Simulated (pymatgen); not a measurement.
# X-ray and neutron powder patterns of CaAs₂F₁₂

CaAs₂F₁₂ in the tetragonal space group P4̄m2, with a = 5.338 Å and c = 7.532 Å (computed by DFT). The two patterns below are simulations from the same structure, for Cu Kα radiation (1.5418 Å) and neutrons of 1.909 Å (without magnetic scattering). The axis d doesn’t depend on the wavelength, so lines of the same planes stand at the same place.

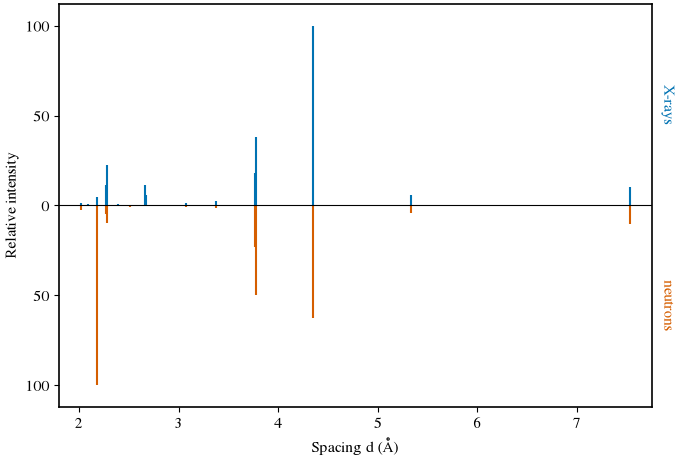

In the range that both cover, (101) (d = 4.355 Å) is the strongest line with X-rays and (202) (d = 2.178 Å) with neutrons. (202) goes from 5 % with X-rays to 100 % with neutrons. (101) goes from 100 % with X-rays to 63 % with neutrons. X-rays scatter from electrons, so As with 33 of them outweighs F with 9, and the atoms' scattering falls off towards small d. Neutrons scatter from nuclei, without such a fall-off, and with scattering lengths that have nothing to do with the number of electrons: 6.6 fm for As, 4.7 fm for Ca and 5.7 fm for F. The X-ray pattern was computed with the atoms at rest, the neutron pattern with B factors of 1.0 to 1.4 Å². Both patterns are scaled to their strongest line in the range shown; lines under about 0.5 % are missing. The structure is taken as given: this run doesn't tell whether it is the form that the compound takes at room conditions.

Wall times of the underlying runs (pymatgen, CaAs2F12), all on 1 thread of Arm Neoverse N1, shared host:

| run | wall time |
| --- | --- |
| X-ray powder pattern | 3.1 s |
| neutron powder pattern | 3 s |
